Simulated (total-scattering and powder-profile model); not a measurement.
# Peak widths in the powder pattern of MoPO₅: size and strain

MoPO₅, tetragonal, space group P4/n (No. 85), a = 6.206 Å and c = 4.214 Å (computed by DFT). The lines were simulated for Cu Kα₁ radiation with everything equal but the crystallites: large ones, ones of 100 nm and 30 nm, and ones with a microstrain of 0.2 %. The left panel shows the shape that the simulation gives one line, without its neighbours; the right one shows the widths of all lines.

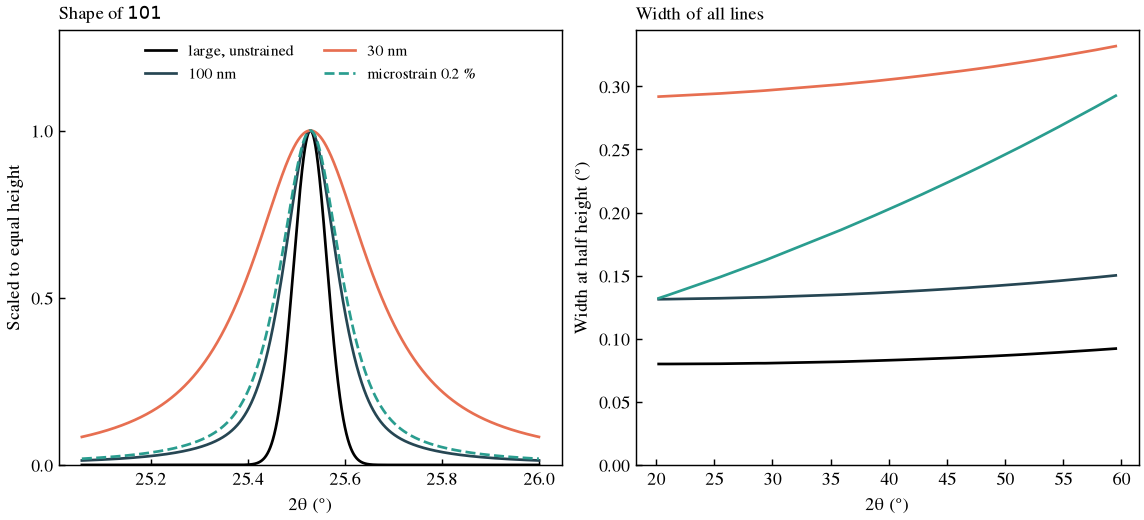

(101) at 25.5° is 0.080° wide for large, unstrained crystallites, which is the instrument's share, and 0.294° for crystallites of 30 nm. Scherrer's formula D = 0.9λ/(β cos θ), with the difference of 0.214° as β, gives 38 nm against the 30 nm put in; the two widths don't simply add, since the instrument's part is Gaussian and that of the size Lorentzian. Microstrain, a spread of the lattice constants, broadens lines by 4ε tan θ and so acts most at high angles (0.132° to 0.293° wide over this range at 0.2 %), while the size broadens them by 1/cos θ, nearly evenly at low angles. That difference tells the two apart.
